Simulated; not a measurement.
# Optical spectrum of NiS2 (model structure), level by level

Settings are changed, step by step, from a base run on NiS2 (model structure). The structure is a model built here, which may or may not match a known phase.

Method: DFT, PBE+U, plane-wave PAW, default files, scalar-relativistic, independent-particle optical response without local fields.

## (1) The starting structure

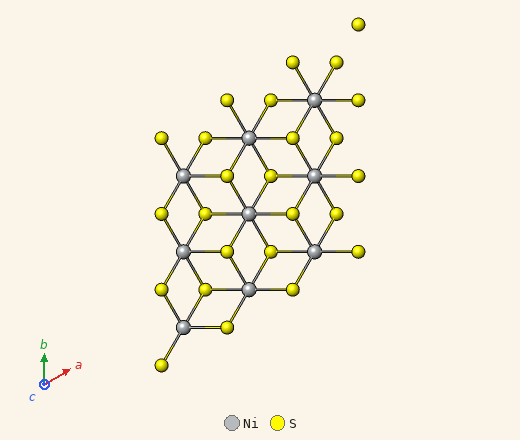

The starting structure, seen from above (nickel light grey, sulfur yellow). 3×3×1 cells are drawn. Bonds to atoms that aren't drawn are left out. Some periodic images of atoms are drawn too.

The cell holds 3 atoms: 1 Ni and 2 S. Cell: a = 3.573 Å, b = 3.573 Å, c = 28.647 Å, α = 90.0°, β = 90.0°, γ = 60.0°. All O replaced by S in a single layer of NiO2. Vacuum lies along c. The height across the vacuum is the one that the program set for its solve, not the one typed.

Coordinates:

```cif
data_structure
_symmetry_space_group_name_H-M 'P 1'
_symmetry_Int_Tables_number 1
_cell_length_a 3.5732
_cell_length_b 3.5732
_cell_length_c 28.6475
_cell_angle_alpha 90.000
_cell_angle_beta 90.000
_cell_angle_gamma 60.000
_cell_volume 316.77
loop_
_atom_site_label
_atom_site_type_symbol
_atom_site_fract_x
_atom_site_fract_y
_atom_site_fract_z
_atom_site_occupancy
Ni1 Ni 0.33333 0.33333 0.31246 1
S2 S 0.00000 0.00000 0.35476 1
S3 S 0.66667 0.66667 0.27015 1
```

## (2) Relaxation

The structure was built or cut out here, so it is relaxed before any spectrum is computed.

This step: DFT, PBE+U, plane-wave PAW, default files, scalar-relativistic, relaxation.

input.yaml

```yaml
crystal:
  lattice:
    - [3.57323786, 0.0, 0.0]
    - [1.78661893, 3.09451476, 0.0]
    - [0.0, 0.0, 17.90212731]
  atoms:
    - { symbol: Ni, position: [0.33333333, 0.33333333, 0.5], spin: 1.0 }
    - { symbol: S, position: [0.0, 0.0, 0.5676938] }
    - { symbol: S, position: [0.66666667, 0.66666667, 0.4323062] }
  periodic: [true, true, false]
magnetization:
  spin_polarized: true
kpoints:
  mp_grid: { grid: [9, 9, 1] }
scf:
  occupations: { method: fermi_dirac, width: 0.05 }
hamiltonian:
  xc: pbe
  pseudopotentials: { kind: paw }
  hubbard: [{ species: Ni, l: d, u_eff: 6.2 }]
output:
  forces: true
  stress: true
relax:
  f_tol: 0.02
  max_steps: 50
  cell: {}
```

On the command line:

```
$ dft run input.yaml --threads 4 --pin off --max-ram 8192MiB --backend cpu --events-out ev --progress --plain --runs-dir out
```

Numbers of over 12 decimals in the logs are rounded to 6 here.

Output:

```text
[...]
F+E_penalty+E_count = -7641.54404366 eV   max|allowed force component| = 5.699e-3 eV/Å   (the final SCF, on the basis selected at the relaxed cell)
  cell:  # Å, volume = 277.6695 Å³
    - [3.345459, 0.0, 0]
    - [1.672730, 2.897253, 0]
    - [0, 0, 28.647452]
  atoms:
    - { symbol: Ni, position: [0.333333, 0.333333, 0.312456] }
    - { symbol: S, position: [-7.038712579752631e-19, 0, 0.353572] }
    - { symbol: S, position: [0.666667, 0.666667, 0.271339] }
[key lines of the parts left out:]
SCF converged after 8 iterations
Magnetization: 0.0000 μB (15.0000 up, 15.0000 down)
Free energy (F): -7641.544044 eV
Fermi energy:    -5.549286 eV
P = ½ c Tr σ = -0.0144 N/m
```

Run time: 42 s. Hardware: 4 threads of Intel Xeon Platinum 8488C (Sapphire Rapids), shared host; peak memory 0.84 GiB; 2.5 min of CPU time.

With the open boundary the program solves in a cell lengthened to 28.6 Å along the normal; volumes below are of that cell.

Step by step:

| step | energy less that of the first step (eV) | largest force component (eV/Å) | volume (Å³) |
| --- | --- | --- | --- |
| 1 | 0.0000 | 0.6779 | 316.77 |
| 2 | -0.1090 | 0.3715 | 307.71 |
| 3 | -0.2221 | 0.3715 | 278.29 |
| 4 | -0.2330 | 0.1024 | 278.35 |
| 5 | -0.2341 | 0.0040 | 276.98 |
| 6 | -0.2341 | 0.0054 | 277.67 |
| 7* | -0.2330 | 0.0057 | 277.67 |
| 7* | -0.2330 | 0.0057 | 277.67 |

Relaxation steps marked * repeat the geometry before them on a plane-wave basis chosen anew for their cell, so energy and pressure can jump there.

The run keeps the 12 symmetry operations that it works with, so distortions that break them were not tested.

| cell as run | before | after | change |
| --- | --- | --- | --- |
| a (Å) | 3.573 | 3.345 | -6.4 % |
| b (Å) | 3.573 | 3.345 | -6.4 % |

The atoms that moved most (Å, along periodic axes as changes of fractional coordinates times the final cell, across vacuum about the mean position):

| atom | dx | dy | dz | length |
| --- | --- | --- | --- | --- |
| S2 | 0.000 | 0.000 | -0.034 | 0.034 |
| S3 | 0.000 | 0.000 | 0.034 | 0.034 |

Final coordinates:

```
Ni S
1.0
     3.34546    0.00000    0.00000
     1.67273    2.89725    0.00000
     0.00000    0.00000   28.64745
Ni S
1 2
Direct
  0.33333 0.33333 0.31246
  0.00000 0.00000 0.35357
  0.66667 0.66667 0.27134
```

The relaxation ends with a largest force component of 0.0057 eV/Å. The starting moments have collapsed: the run ends non-magnetic.

## (3) Spectrum

The spectrum is a sum over vertical transitions between filled and empty bands at the fixed density, so many empty bands are needed.

This step: DFT, PBE+U, plane-wave PAW, default files, scalar-relativistic, independent-particle optical response without local fields.

input.yaml, the sections that differ from step 2:

```yaml
crystal:
  lattice:
    - [3.3454592692, 0.0, 0.0]
    - [1.6727296346, 2.8972527144, 0.0]
    - [0.0, 0.0, 17.36]
  atoms:
    - { symbol: Ni, position: [0.3333333333, 0.3333333333, 0.5] }
    - { symbol: S, position: [0.0, 0.0, 0.567850347] }
    - { symbol: S, position: [0.6666666667, 0.6666666667, 0.432149653] }
scf:
  occupations: { method: gaussian, width: 0.02 }
output:
  optics:
    e_range: [0, 15]
    de: 0.05
    sigma: 0.1
    nscf_kmesh: { grid: [18, 18, 1] }
    bands: { spectra_wanted_up_to: 15 }
# kpoints, hamiltonian: as in step 2
# magnetization: removed
# relax: removed
```

Output:

```text
[...]
Crystal: 3 atoms, lattice volume = 168.264 Å³
Basis set: ecut = 420 eV, 3347 PW (Γ)
Bands: 19, of which v1, the nominal top of the filled ones, is band 15 counted from 1 (14 counted from 0)
[...]
k-points: 12 of 81
[...]
SCF 1 converged in 15 iterations: F = -7641.543923 eV  dr2 = 8.79e-12
[...]
SCF converged after 15 iterations
Free energy (F): -7641.543923 eV
[...]
Fermi energy:    -1.279622 eV
[...]
(head of the table of spectra)
# eps_inf(xx yy zz) = 10.882171 10.882171 3.767315
# eps_inf_bands = all
# eps_inf_summed_bands(xx yy zz) = 10.857152 10.857152 3.741001
# eps_inf_completed(xx yy zz) = 10.882171 10.882171 3.767315
# k_sum = mesh_cells
# eps2_relative_error = 0.0012
# eps_inf_relative_error = 0.0037
# f_sum_n_eff(xx yy zz) = 14.379184 14.379184 14.190688 of n_electrons = 30.000000
# f_sum_n_eff_momentum_only(xx yy zz) = 15.651561 15.651561 15.515621
# n_bands = 50
# n_bands_set_by = photon_energy
# valid_up_to_ev = 21.321322
# evaluated_top_ev = 126.950000
# all_electron_strengths = true
# band_completion = completed
# lanczos_steps = 9
# wanted_up_to_ev = 15.000000
# change_inside_cells = 0.0005 (estimated)
```

It took 15 s on 4 threads; peak memory 1 GiB; 55 s of CPU time.

Read-outs, printed or worked out from the files:

| Item | Value |
| --- | --- |
| static polarisability along x | 13.65 Å |
| onset (0.5 % absorbance, or the direct gap if higher) | 0.8667 eV |
| strongest absorbance peak | 1.331 eV |
| peak absorbance | 17.70 % |
| least direct gap on the mesh | 0.8667 eV |
| bands summed | 50 |
| spectra valid up to | 21.32 eV |
| program's estimate of the k-sum error in Im epsilon | 0.12 % |
| electrons in the f-sum | 14.38 |

The absorbance of the free sheet, E ∥ x or y has structure finer than the step of the table below, so its rows give means over 0.5 eV, whole bins alone (the curve runs from 0 to 15 eV). Peaks (eV: height): 1.35: 17.7, 2.75: 10.8, 5.20: 5.91, 7.65: 12.7, 8.35: 11.8, 12.00: 14.0.

The absorbance of the free sheet, E ∥ x or y by photon energy; means over each step:

| photon energy (eV) | absorbance of the free sheet, E ∥ x or y (%) |
| --- | --- |
| 0.5 | 0.0761 |
| 1.0 | 9.18 |
| 1.5 | 14.9 |
| 2.0 | 10.5 |
| 2.5 | 9.04 |
| 3.0 | 9.41 |
| 3.5 | 7.29 |
| 4.0 | 3.00 |
| 4.5 | 3.45 |
| 5.0 | 4.99 |
| 5.5 | 5.10 |
| 6.0 | 4.08 |
| 6.5 | 2.28 |
| 7.0 | 2.53 |
| 7.5 | 9.11 |
| 8.0 | 9.15 |
| 8.5 | 10.9 |
| 9.0 | 9.96 |
| 9.5 | 9.67 |
| 10.0 | 9.57 |
| 10.5 | 8.20 |
| 11.0 | 9.43 |
| 11.5 | 12.6 |
| 12.0 | 12.7 |
| 12.5 | 10.1 |
| 13.0 | 9.65 |
| 13.5 | 8.21 |
| 14.0 | 7.62 |
| 14.5 | 6.14 |

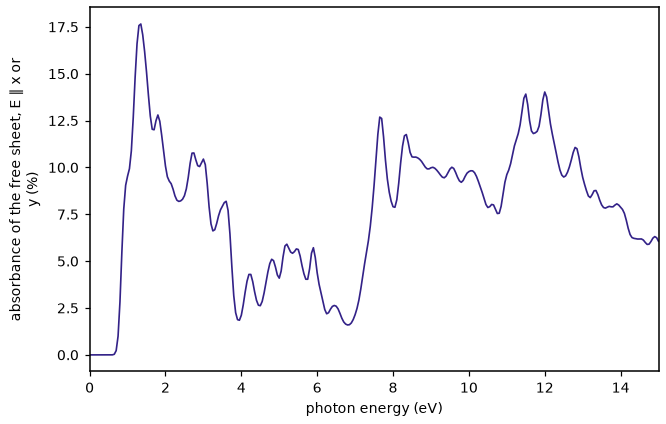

Absorbance of the free sheet, E ∥ x or y, plotted against photon energy.

## (4) Functional PBEsol

Another local or semilocal functional on the same cell shows how much of the result is the choice of functional.

This step: DFT, PBEsol+U, plane-wave PAW, default files, scalar-relativistic, independent-particle optical response without local fields.

Edit input.yaml of step 3 so:

```diff
@@ -14,3 +14,3 @@
 hamiltonian:
-  xc: pbe
+  xc: pbesol
   pseudopotentials: { kind: paw }
```

Output:

```text
[...]
Crystal: 3 atoms, lattice volume = 168.264 Å³
Basis set: ecut = 420 eV, 3347 PW (Γ)
Bands: 19, of which v1, the nominal top of the filled ones, is band 15 counted from 1 (14 counted from 0)
[...]
k-points: 12 of 81
[...]
SCF 1 converged in 15 iterations: F = -7572.581362 eV  dr2 = 4.17e-12
[...]
SCF converged after 15 iterations
Free energy (F): -7572.581362 eV
[...]
Fermi energy:    -1.315631 eV
[...]
(head of the table of spectra)
# eps_inf(xx yy zz) = 11.410153 11.410153 3.786523
# eps_inf_bands = all
# eps_inf_summed_bands(xx yy zz) = 11.385082 11.385082 3.760195
# eps_inf_completed(xx yy zz) = 11.410153 11.410153 3.786523
# k_sum = mesh_cells
# eps2_relative_error = 0.0012
# eps_inf_relative_error = 0.0037
# f_sum_n_eff(xx yy zz) = 14.396571 14.396571 14.212087 of n_electrons = 30.000000
# f_sum_n_eff_momentum_only(xx yy zz) = 15.663000 15.663000 15.535635
# n_bands = 50
# n_bands_set_by = photon_energy
# valid_up_to_ev = 21.291301
# evaluated_top_ev = 126.650000
# all_electron_strengths = true
# band_completion = completed
# lanczos_steps = 9
# wanted_up_to_ev = 15.000000
# change_inside_cells = 0.0005 (estimated)
```

Elapsed: 14 s, on 4 threads; peak memory 1 GiB.

This step gave:

| Item | Value |
| --- | --- |
| static polarisability along x | 14.38 Å |
| onset (0.5 % absorbance, or the direct gap if higher) | 0.8393 eV |
| strongest absorbance peak | 1.296 eV |
| peak absorbance | 18.03 % |
| least direct gap on the mesh | 0.8393 eV |
| spectra valid up to | 21.29 eV |
| electrons in the f-sum | 14.40 |

The absorbance of the free sheet has structure finer than the step of the table below, so its rows give means over 1 eV, whole bins alone (the curve runs from 0 to 15 eV). Peaks (eV: height): base run 1.4: 17.7, 2.8: 10.8, 5.2: 5.91, 7.7: 12.7, 8.3: 11.8, 12.0: 14.0; functional PBEsol 1.3: 18.0, 2.7: 10.8, 5.2: 6.25, 7.6: 12.8, 8.2: 11.9, 11.4: 14.5.

The runs together. Table of absorbance of the free sheet by photon energy; means over each step:

| photon energy (eV) | base run (%) | functional PBEsol (%) |
| --- | --- | --- |
| 1 | 8.84 | 9.42 |
| 2 | 10.6 | 10.3 |
| 3 | 8.96 | 8.90 |
| 4 | 4.16 | 4.12 |
| 5 | 4.79 | 4.79 |
| 6 | 3.82 | 3.90 |
| 7 | 3.45 | 4.42 |
| 8 | 10.3 | 10.3 |
| 9 | 10.0 | 10.0 |
| 10 | 9.35 | 9.05 |
| 11 | 9.86 | 10.3 |
| 12 | 12.0 | 11.7 |
| 13 | 9.45 | 9.24 |
| 14 | 7.34 | 7.18 |

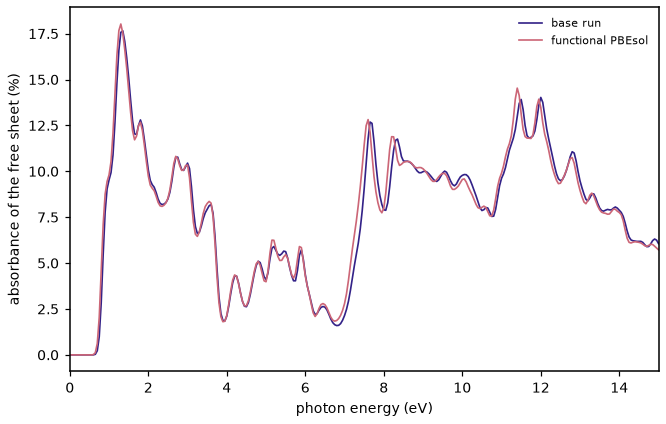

Absorbance of the free sheet, plotted against photon energy.

The static polarisability goes from 13.7 to 14.4 Å, the least direct gap goes from 0.867 to 0.839 eV, the onset goes from 0.867 to 0.839 eV and the strongest peak goes from 1.33 to 1.30 eV, at about the same cost.

## (5) Scissors of 0.8 eV

The gap is opened by hand; the transitions move up and the static response falls.

This step: DFT, PBE+U, plane-wave PAW, default files, scalar-relativistic, independent-particle optical response without local fields.

Edit input.yaml of step 4 so:

```diff
@@ -14,3 +14,3 @@
 hamiltonian:
-  xc: pbesol
+  xc: pbe
   pseudopotentials: { kind: paw }
@@ -22,2 +22,3 @@
     sigma: 0.1
+    scissors: 0.8
     nscf_kmesh: { grid: [18, 18, 1] }
```

Output:

```text
[...]
Crystal: 3 atoms, lattice volume = 168.264 Å³
Basis set: ecut = 420 eV, 3347 PW (Γ)
Bands: 19, of which v1, the nominal top of the filled ones, is band 15 counted from 1 (14 counted from 0)
[...]
k-points: 12 of 81
[...]
SCF 1 converged in 15 iterations: F = -7641.543923 eV  dr2 = 8.79e-12
[...]
SCF converged after 15 iterations
Free energy (F): -7641.543923 eV
[...]
Fermi energy:    -1.279622 eV
[...]
(head of the table of spectra)
# eps_inf(xx yy zz) = 7.563231 7.563231 3.258264
# eps_inf_bands = all
# eps_inf_summed_bands(xx yy zz) = 7.537156 7.537156 3.230700
# eps_inf_completed(xx yy zz) = 7.563231 7.563231 3.258264
# k_sum = mesh_cells
# eps2_relative_error = 0.0011
# eps_inf_relative_error = 0.0038
# f_sum_n_eff(xx yy zz) = 14.238560 14.238560 14.029420 of n_electrons = 30.000000
# f_sum_n_eff_momentum_only(xx yy zz) = 15.469998 15.469998 15.328532
# n_bands = 47
# n_bands_set_by = photon_energy
# valid_up_to_ev = 21.198346
# evaluated_top_ev = 127.200000
# all_electron_strengths = true
# band_completion = completed
# lanczos_steps = 9
# wanted_up_to_ev = 15.000000
# change_inside_cells = 0.0006 (estimated)
```

Wall time 14 s (4 threads); peak memory 1 GiB; 52 s of CPU time.

Numbers from this step:

| Item | Value |
| --- | --- |
| static polarisability along x | 9.067 Å |
| onset (0.5 % absorbance, or the direct gap if higher) | 1.667 eV |
| strongest absorbance peak | 2.119 eV |
| peak absorbance | 25.33 % |
| least direct gap on the mesh | 1.667 eV |
| bands summed | 47 |
| spectra valid up to | 21.20 eV |
| program's estimate of the k-sum error in Im epsilon | 0.11 % |
| electrons in the f-sum | 14.24 |

The absorbance of the free sheet has structure finer than the step of the table below, so its rows give means over 0.5 eV, whole bins alone (the curve runs from 0 to 15 eV). Peaks (eV: height): base run 1.35: 17.7, 2.75: 10.8, 5.20: 5.91, 7.65: 12.7, 8.35: 11.8, 12.00: 14.0; scissors of 0.8 eV 2.10: 25.3, 6.00: 6.75, 8.45: 13.8, 9.15: 12.7, 12.80: 14.8.

The runs together. Absorbance of the free sheet against photon energy; means over each step:

| photon energy (eV) | base run (%) | scissors of 0.8 eV (%) |
| --- | --- | --- |
| 0.5 | 0.0761 | 0 |
| 1.0 | 9.18 | 0 |
| 1.5 | 14.9 | 3.92 |
| 2.0 | 10.5 | 20.9 |
| 2.5 | 9.04 | 17.8 |
| 3.0 | 9.41 | 11.8 |
| 3.5 | 7.29 | 12.4 |
| 4.0 | 3.00 | 9.96 |
| 4.5 | 3.45 | 6.63 |
| 5.0 | 4.99 | 3.91 |
| 5.5 | 5.10 | 4.67 |
| 6.0 | 4.08 | 6.02 |
| 6.5 | 2.28 | 5.58 |
| 7.0 | 2.53 | 3.39 |
| 7.5 | 9.11 | 2.21 |
| 8.0 | 9.15 | 4.79 |
| 8.5 | 10.9 | 11.4 |
| 9.0 | 9.96 | 10.7 |
| 9.5 | 9.67 | 11.2 |
| 10.0 | 9.57 | 10.5 |
| 10.5 | 8.20 | 10.3 |
| 11.0 | 9.43 | 9.93 |
| 11.5 | 12.6 | 8.52 |
| 12.0 | 12.7 | 11.8 |
| 12.5 | 10.1 | 13.3 |
| 13.0 | 9.65 | 12.5 |
| 13.5 | 8.21 | 10.8 |
| 14.0 | 7.62 | 9.27 |
| 14.5 | 6.14 | 8.37 |

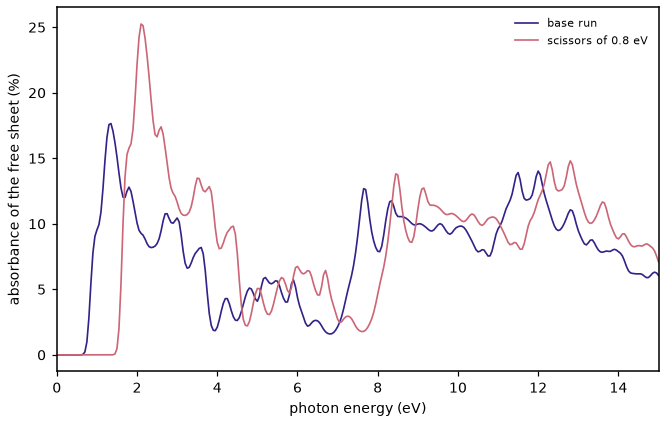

Absorbance of the free sheet, plotted against photon energy.

The static polarisability goes from 13.7 to 9.07 Å, the least direct gap goes from 0.867 to 1.67 eV, the onset goes from 0.867 to 1.67 eV and the strongest peak goes from 1.33 to 2.12 eV, at about the same cost.

## (6) A changed input

In this try the input is made faulty on purpose, to show what that does.

Edit input.yaml of step 5 so:

```diff
@@ -13,2 +13,3 @@
   occupations: { method: gaussian, width: 0.02 }
+  max_iter: 60
 hamiltonian:
@@ -22,4 +23,4 @@
     sigma: 0.1
-    scissors: 0.8
     nscf_kmesh: { grid: [18, 18, 1] }
     bands: { spectra_wanted_up_to: 15 }
+    scheme: cold
```

Output:

```text
Error: YAML parse error: error: line 26 column 13: output.optics.scheme: cold is refused: its kernel is skewed, so a line and its antiresonant partner do not cancel as a pair of levels closes, which can overweight such pairs tenfold and more. Type one of fermi_dirac, gaussian, methfessel_paxton (the default is gaussian). cold is still served as scf.occupations.method
  --> <input>:26:13
   |
24 |     nscf_kmesh: { grid: [18, 18, 1] }
25 |     bands: { spectra_wanted_up_to: 15 }
26 |     scheme: cold
```

The job ended after 0.03 s (4 threads; peak memory 0.03 GiB).

The run ended with an error.

The fault put into the input: cold smearing asked as the line shape (output.optics.scheme = "cold").

The base run's input doesn't have this fault.

## (7) Functional r2SCAN

The geometry of step 3 again, with the functional and the cutoff changed.

One rung up from the GGA: a meta-GGA.

This step: DFT, r2SCAN+U, plane-wave PAW, default files, scalar-relativistic, independent-particle optical response without local fields.

Edit input.yaml of step 6 so:

```diff
@@ -13,5 +13,4 @@
   occupations: { method: gaussian, width: 0.02 }
-  max_iter: 60
 hamiltonian:
-  xc: pbe
+  xc: r2scan
   pseudopotentials: { kind: paw }
@@ -25,2 +24 @@
     bands: { spectra_wanted_up_to: 15 }
-    scheme: cold
```

Total energies of two functionals don't compare. The cutoff isn't typed and follows the default for these files.

Output:

```text
[...]
Crystal: 3 atoms, lattice volume = 168.264 Å³
Basis set: ecut = 500 eV, 4203 PW (Γ), exchange–correlation on 100×100×512 points (64 copies of the dense FFT grid, shifted against one another)
Bands: 19, of which v1, the nominal top of the filled ones, is band 15 counted from 1 (14 counted from 0)
[...]
k-points: 12 of 81
[...]
SCF 1 converged in 17 iterations: F = -7654.835339 eV  dr2 = 2.76e-13
[...]
SCF converged after 17 iterations
Free energy (F): -7654.835339 eV
[...]
Fermi energy:    -1.467218 eV
[...]
(head of the table of spectra)
# eps_inf(xx yy zz) = 9.119596 9.119596 3.493656
# eps_inf_bands = all
# eps_inf_summed_bands(xx yy zz) = 9.095078 9.095078 3.467807
# eps_inf_completed(xx yy zz) = 9.119596 9.119596 3.493656
# k_sum = mesh_cells
# eps2_relative_error = 0.0012
# eps_inf_relative_error = 0.0038
# f_sum_n_eff(xx yy zz) = 15.032219 15.032219 14.832119 of n_electrons = 30.000000
# f_sum_n_eff_momentum_only(xx yy zz) = 14.794722 14.794722 14.642315
# n_bands = 49
# n_bands_set_by = photon_energy
# valid_up_to_ev = 21.756552
# evaluated_top_ev = 131.450000
# all_electron_strengths = true
# band_completion = completed
# lanczos_steps = 9
# wanted_up_to_ev = 15.000000
# change_inside_cells = 0.0006 (estimated)
```

Elapsed: 29 s, on 4 threads; peak memory 1.4 GiB; 1.8 min of CPU time.

Numbers from this step:

- static polarisability along x: 11.22 Å
- onset (0.5 % absorbance, or the direct gap if higher): 1.002 eV
- strongest absorbance peak: 1.517 eV
- peak absorbance: 17.21 %
- least direct gap on the mesh: 1.002 eV
- bands summed: 49
- spectra valid up to: 21.76 eV
- program's estimate of the k-sum error in Im epsilon: 0.12 %
- electrons in the f-sum: 15.03

The absorbance of the free sheet has structure finer than the step of the table below, so its rows give means over 1 eV, whole bins alone (the curve runs from 0 to 15 eV). Peaks (eV: height): base run 1.4: 17.7, 2.8: 10.8, 5.2: 5.91, 7.7: 12.7, 8.3: 11.8, 12.0: 14.0; functional r2SCAN 1.5: 17.2, 2.9: 10.8, 5.8: 6.52, 8.2: 13.1, 8.9: 11.8, 12.6: 14.0.

The runs together. Absorbance of the free sheet against photon energy; means over each step:

| photon energy (eV) | base run (%) | functional r2SCAN (%) |
| --- | --- | --- |
| 1 | 8.84 | 6.02 |
| 2 | 10.6 | 12.1 |
| 3 | 8.96 | 9.44 |
| 4 | 4.16 | 5.11 |
| 5 | 4.79 | 4.25 |
| 6 | 3.82 | 4.57 |
| 7 | 3.45 | 1.80 |
| 8 | 10.3 | 7.48 |
| 9 | 10.0 | 9.97 |
| 10 | 9.35 | 10.0 |
| 11 | 9.86 | 9.04 |
| 12 | 12.0 | 11.6 |
| 13 | 9.45 | 11.6 |
| 14 | 7.34 | 9.00 |

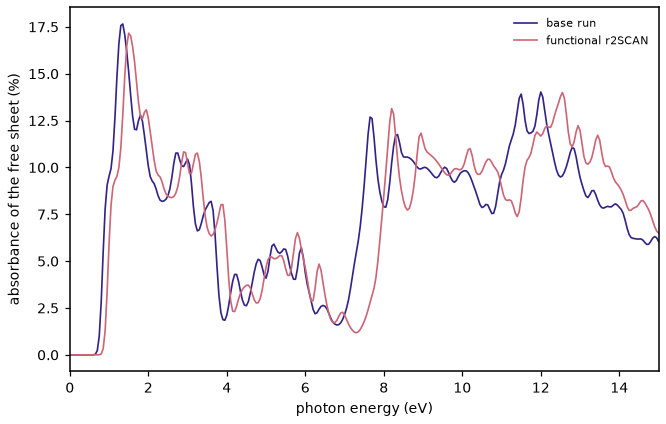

Absorbance of the free sheet, plotted against photon energy.

The static polarisability goes from 13.7 to 11.2 Å, the least direct gap goes from 0.867 to 1.00 eV, the onset goes from 0.867 to 1.00 eV and the strongest peak goes from 1.33 to 1.52 eV, at 2.0 times the base run's time.

(Part 1 of 2 ends here.)

[Logs are printed without paths, hosts, clocks, repeated set-up lines and the standing remarks that a program may print on its own settings, such as how far it seeks lower states.]

[Hosts, paths, dates, database ids (printed as entryN), source tags and the programs' standing remarks are cut or masked in the printed files.]
